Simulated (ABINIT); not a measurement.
**Phonon calculation, with input and output: In (part 1 of 2)**

The run: phonon calculation of In (P6₃/mmc, 2 atoms in the cell). Method and program: Kohn-Sham DFT of a periodic cell, LDA, HGH LDA, no spin polarisation (ABINIT 10.8.3).

The structure derives from a Materials Project entry.

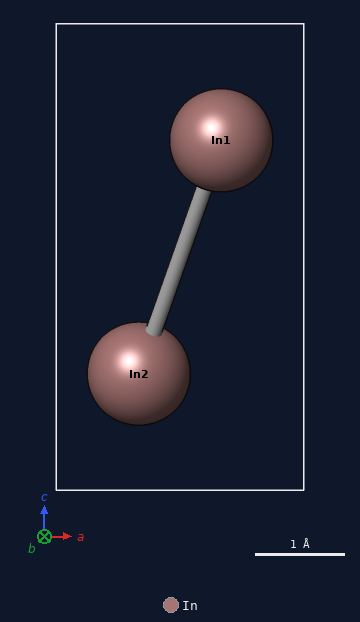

Figure 1. The structure (ball-and-stick view of the cell of the calculation, along the b axis; atoms are numbered from 1 in the order of the input). Near neighbours in the crystal (not all of them lie inside the picture): In has 12 In at 3.21 Å.

**The input**
```
# Datasets
ndtset 2

# Pseudopotentials
pp_dirpath "./"
pseudos "In.hgh"

# Structure
acell 3*1.0 Angstrom
rprim
     3.2104914100     0.0000000000     0.0000000000
    -1.6052457100     2.7803671200     0.0000000000
     0.0000000000     0.0000000000     5.2481376700
ntypat 1
znucl 49
natom 2
typat 1 1
chkprim 0
chksymtnons 0
tolsym 1.0e-6
xred
            2/3            1/3            3/4
            1/3            2/3            1/4

# Plane-wave basis
ecut 408.170794 eV
ecutsm 0.5

# k points
ngkpt 12 12 6
nshiftk 1
shiftk 0.0 0.0 0.0

# Exchange and correlation
ixc 7

# Bands and occupations
nband 11
occopt 3
tsmear 0.136 eV

# SCF cycle
nstep 80

# Output
prteig 0
prtebands 0
prtwf 0
prtden 0
prtpot 0

# Dataset 1: ground state
kptopt1 1
tolvrs1 1.0e-15
prtwf1 1
tolwfr1 1.0e-14
nbdbuf1 4
nline1 6

# Dataset 2: response at q = 0 to atomic displacements
rfphon2 1
rfatpol2 1 2
rfdir2 1 1 1
getwfk2 1
kptopt2 2
nqpt2 1
qpt2 0.0 0.0 0.0
tolvrs2 1.0e-8
```

**File mrgddb.in**
```
merged_DDB
In
2
runo_DS1_DDB
runo_DS2_DDB
```

**File anaddb.abi**
```
ddb_filepath "merged_DDB"
output_file "anaddb.abo"
outdata_prefix "ana"
asr 2
chneut 0
dipdip 0
dieflag 0
enunit 0
eivec 1
nph1l 1
qph1l 0.0 0.0 0.0 1.0
```

Run on 1 thread of Arm Neoverse V1, 24 GiB of memory available, shared host.

Command:
```bash
abinit run.abi > log 2>&1
mrgddb < mrgddb.in > mrgddb.log 2>&1
anaddb anaddb.abi > anaddb.log 2>&1
```

**The program's output**
```
.Version 10.8.3 of ABINIT
 DATASET    1 : space group P6_3/m m c (#194); Bravais hP (primitive hexag.)
================================================================================
 Values of the parameters that define the memory need for DATASET  1.
     intxc =       0    ionmov =       0      iscf =       7    lmnmax =       6
     lnmax =       6     mgfft =      36  mpssoang =       3    mqgrid =    3001
     natom =       2  nloc_mem =       1    nspden =       1   nspinor =       1
    nsppol =       1      nsym =      24    n1xccc =       0    ntypat =       1
    occopt =       3   xclevel =       1
       mpw =         889          nfft =       20736          nkpt =          76
================================================================================
================================================================================

 DATASET    2 : space group P6_3/m m c (#194); Bravais hP (primitive hexag.)
================================================================================
 Values of the parameters that define the memory need for DATASET  2 (RF).
     intxc =       0      iscf =       7    lmnmax =       6     lnmax =       6
     mgfft =      36  mpssoang =       3    mqgrid =    3001     natom =       2
  nloc_mem =       1    nspden =       1   nspinor =       1    nsppol =       1
      nsym =      24    n1xccc =       0    ntypat =       1    occopt =       3
   xclevel =       1
      nfft =       20736          nkpt =         436
================================================================================
================================================================================

--------------------------------------------------------------------------------
------------- Echo of variables that govern the present computation ------------
--------------------------------------------------------------------------------
 -outvars: echo values of preprocessed input variables --------
            acell      1.8897261259E+00  1.8897261259E+00  1.8897261259E+00 Bohr
              amu      1.14820000E+02
          chkprim           0
      chksymtnons           0
             ecut      1.50000000E+01 Hartree
           ecutsm      5.00000000E-01 Hartree
           getwfk1          0
           getwfk2          1
                       outvar_i_n : Printing only first  50 k-points.
              ixc           7
           jdtset        1    2
                       outvar_i_n : Printing only first  50 k-points.
           kptopt1          1
           kptopt2          2
         kptrlatt       12    0    0      0   12    0      0    0    6
          kptrlen      5.95052572E+01
            natom           2
            nband1         11
            nband2         11
           nbdbuf1          4
           nbdbuf2          2
           ndtset           2
            ngfft          24      24      36
             nkpt1         76
             nkpt2        436
            nline1          6
            nline2          4
             nqpt1          0
             nqpt2          1
            nstep          80
             nsym          24
           ntypat           1
                       prtocc : prtvol=0, do not print more k-points.
                       prtocc : prtvol=0, do not print more k-points.
           occopt           3
        optdriver1          0
        optdriver2          1
           prtden           0
        prtebands           0
           prteig           0
            prtwf1          1
            prtwf2          0
           rfphon1          0
           rfphon2          1
            rprim      3.2104914100E+00  0.0000000000E+00  0.0000000000E+00
                      -1.6052457100E+00  2.7803671200E+00  0.0000000000E+00
                       0.0000000000E+00  0.0000000000E+00  5.2481376700E+00
          spgroup         194
           tolsym      1.00000000E-06
           tolvrs1     1.00000000E-15
           tolvrs2     1.00000000E-08
           tolwfr1     1.00000000E-14
           tolwfr2     0.00000000E+00
           tsmear      4.99790782E-03 Hartree
            typat      1  1
                       outvars : Printing only first  50 k-points.
           xangst      1.6052457033E+00  9.2678904000E-01  3.9361032525E+00
                      -3.3333333060E-09  1.8535780800E+00  1.3120344175E+00
            xcart      3.0334747441E+00  1.7513774621E+00  7.4381571505E+00
                      -6.2990870347E-09  3.5027549242E+00  2.4793857168E+00
             xred      6.6666666667E-01  3.3333333333E-01  7.5000000000E-01
                       3.3333333333E-01  6.6666666667E-01  2.5000000000E-01
            znucl       49.00000

================================================================================

 chkinp: Checking input parameters for consistency, jdtset=   1.

 chkinp: Checking input parameters for consistency, jdtset=   2.

================================================================================
== DATASET  1 ==================================================================

--- !DatasetInfo
iteration_state: {dtset: 1, }
dimensions: {natom: 2, nkpt: 76, mband: 11, nsppol: 1, nspinor: 1, nspden: 1, mpw: 889, }
cutoff_energies: {ecut:  15.0, pawecutdg:  -1.0, }
electrons: {nelect:   6.00000000E+00, charge:   0.00000000E+00, occopt:   3.00000000E+00, tsmear:   4.99790782E-03, }
meta: {optdriver: 0, ionmov: 0, optcell: 0, iscf: 7, paral_kgb: 0, }
...

 Exchange-correlation functional for the present dataset will be:
  LDA: Perdew-Wang 92 LSD fit to Ceperley-Alder data - ixc=7
  J.P.Perdew and Y.Wang, PRB 45, 13244 (1992)

 Real(R)+Recip(G) space primitive vectors, cartesian coordinates (Bohr,Bohr^-1):
 R(1)=  6.0669495  0.0000000  0.0000000  G(1)=  0.1648275  0.0951632  0.0000000
 R(2)= -3.0334748  5.2541324  0.0000000  G(2)=  0.0000000  0.1903264  0.0000000
 R(3)=  0.0000000  0.0000000  9.9175429  G(3)=  0.0000000  0.0000000  0.1008314
 Unit cell volume ucvol=  3.1613711E+02 bohr^3
 Angles (23,13,12)=  9.00000000E+01  9.00000000E+01  1.20000000E+02 degrees

 getcut: wavevector=  0.0000  0.0000  0.0000  ngfft=  24  24  36
         ecut(hartree)=     15.000   => boxcut(ratio)=   2.08203

--- Pseudopotential description ------------------------------------------------
- pspini: atom type   1  psp file is ./In.hgh
  49.00000   3.00000     10605                znucl, zion, pspdat
    3    1    2    0      2001   0.00000      pspcod,pspxc,lmax,lloc,mmax,r2well

 pspatm : COMMENT -
  the projectors are not normalized,
  so that the KB energies are not consistent with
  definition in PRB44, 8503 (1991).
  However, this does not influence the results obtained hereafter.

   2.07104132E+02                                ecore*ucvol(ha*bohr**3)
--------------------------------------------------------------------------------

================================================================================

--- !BeginCycle
iteration_state: {dtset: 1, }
solver: {iscf: 7, nstep: 80, nline: 6, wfoptalg: 0, }
tolerances: {tolwfr: 1.00E-14, tolvrs: 1.00E-15, }
...

     iter   Etot(hartree)      deltaE(h)  residm     vres2
 ETOT  1  -4.1112559403899    -4.111E+00 5.379E-03 5.796E+00
 ETOT  2  -4.1141927475365    -2.937E-03 2.775E-08 2.107E-01
 ETOT  3  -4.1142049923533    -1.224E-05 4.070E-07 3.450E-03
 ETOT  4  -4.1142057650717    -7.727E-07 3.084E-08 2.520E-05
 ETOT  5  -4.1142057713277    -6.256E-09 3.494E-10 1.063E-07
 ETOT  6  -4.1142057713464    -1.868E-11 1.861E-12 9.100E-10
 ETOT  7  -4.1142057713465    -1.901E-13 1.591E-14 7.559E-12
 ETOT  8  -4.1142057713465     1.776E-14 8.710E-15 2.346E-13
 ETOT  9  -4.1142057713465    -1.776E-15 8.681E-15 3.814E-15
 ETOT 10  -4.1142057713465     1.066E-14 8.683E-15 8.892E-18

 At SCF step   10  max residual=  8.68E-15 < tolwfr=  1.00E-14 AND vres2   =  8.89E-18 < tolvrs=  1.00E-15 =>converged.

 Cartesian components of stress tensor (hartree/bohr^3)
  sigma(1 1)= -1.99665716E-05  sigma(3 2)=  0.00000000E+00
  sigma(2 2)= -1.99665721E-05  sigma(3 1)=  0.00000000E+00
  sigma(3 3)= -1.51099295E-05  sigma(2 1)=  3.69063205E-12

--- !ResultsGS
iteration_state: {dtset: 1, }
comment   : Summary of ground state results
lattice_vectors:
- [  6.0669495,   0.0000000,   0.0000000, ]
- [ -3.0334748,   5.2541324,   0.0000000, ]
- [  0.0000000,   0.0000000,   9.9175429, ]
lattice_lengths: [   6.06695,    6.06695,    9.91754, ]
lattice_angles: [ 90.000,  90.000, 120.000, ] # degrees, (23, 13, 12)
lattice_volume:   3.1613711E+02
convergence: {deltae:  1.066E-14, res2:  8.892E-18, residm:  8.683E-15, diffor: null, }
etotal    :  -4.11420577E+00
entropy   :   0.00000000E+00
fermie    :   8.84284956E-02
cartesian_stress_tensor: # hartree/bohr^3
- [ -1.99665716E-05,   3.69063205E-12,   0.00000000E+00, ]
- [  3.69063205E-12,  -1.99665721E-05,   0.00000000E+00, ]
- [  0.00000000E+00,   0.00000000E+00,  -1.51099295E-05, ]
pressure_GPa:   5.3981E-01
xred      :
- [  6.6667E-01,   3.3333E-01,   7.5000E-01, In]
- [  3.3333E-01,   6.6667E-01,   2.5000E-01, In]
cartesian_forces: # hartree/bohr
- [ -3.55057543E-28,   1.84493311E-27,  -0.00000000E+00, ]
- [  3.55057543E-28,  -1.84493311E-27,  -0.00000000E+00, ]
force_length_stats: {min:   1.87878792E-27, max:   1.87878792E-27, mean:   1.87878792E-27, }
...

 Integrated electronic density in atomic spheres:
 ------------------------------------------------
 Atom  Sphere_radius  Integrated_density
    1        2.00000          0.69094381
    2        2.00000          0.69094381
================================================================================

 ----iterations are completed or convergence reached----

 Mean square residual over all n,k,spin=   12.652E-16; max=  86.829E-16
 reduced coordinates (array xred) for    2 atoms
       0.666666666667      0.333333333333      0.750000000000
       0.333333333333      0.666666666667      0.250000000000
 rms dE/dt=  8.0600E-27; max dE/dt=  2.1541E-27; dE/dt below (all hartree)
    1       0.000000000000     -0.000000000000      0.000000000000
    2      -0.000000000000      0.000000000000      0.000000000000

 cartesian coordinates (angstrom) at end:
    1      1.60524570333333     0.92678904000000     3.93610325250000
    2     -0.00000000333333     1.85357808000000     1.31203441750000

 cartesian forces (hartree/bohr) at end:
    1     -0.00000000000000     0.00000000000000    -0.00000000000000
    2      0.00000000000000    -0.00000000000000    -0.00000000000000
 frms,max,avg= 1.0847187E-27 1.8449331E-27   0.000E+00  0.000E+00  0.000E+00 h/b

 cartesian forces (eV/Angstrom) at end:
    1     -0.00000000000000     0.00000000000000    -0.00000000000000
    2      0.00000000000000    -0.00000000000000    -0.00000000000000
 frms,max,avg= 5.5778479E-26 9.4870275E-26   0.000E+00  0.000E+00  0.000E+00 e/A
 length scales=  1.889726125908  1.889726125908  1.889726125908 bohr
              =  1.000000000000  1.000000000000  1.000000000000 angstroms
 Fermi (or HOMO) energy (hartree) =   0.08843   Average Vxc (hartree)=  -0.30822
 Eigenvalues (hartree) for nkpt=  76  k points:
 kpt#   1, nband= 11, wtk=  0.00116, kpt=  0.0000  0.0000  0.0000 (reduced coord)
  -0.29195   -0.07927   -0.05375    0.43065    0.43065    0.49610    0.49610    0.52884
   0.54535    0.55570    0.63443
      occupation numbers for kpt#   1
   2.00000    2.00000    2.00000    0.00000    0.00000    0.00000    0.00000    0.00000
   0.00000    0.00000    0.00000
 prteigrs : prtvol=0 or 1, do not print more k-points.
```
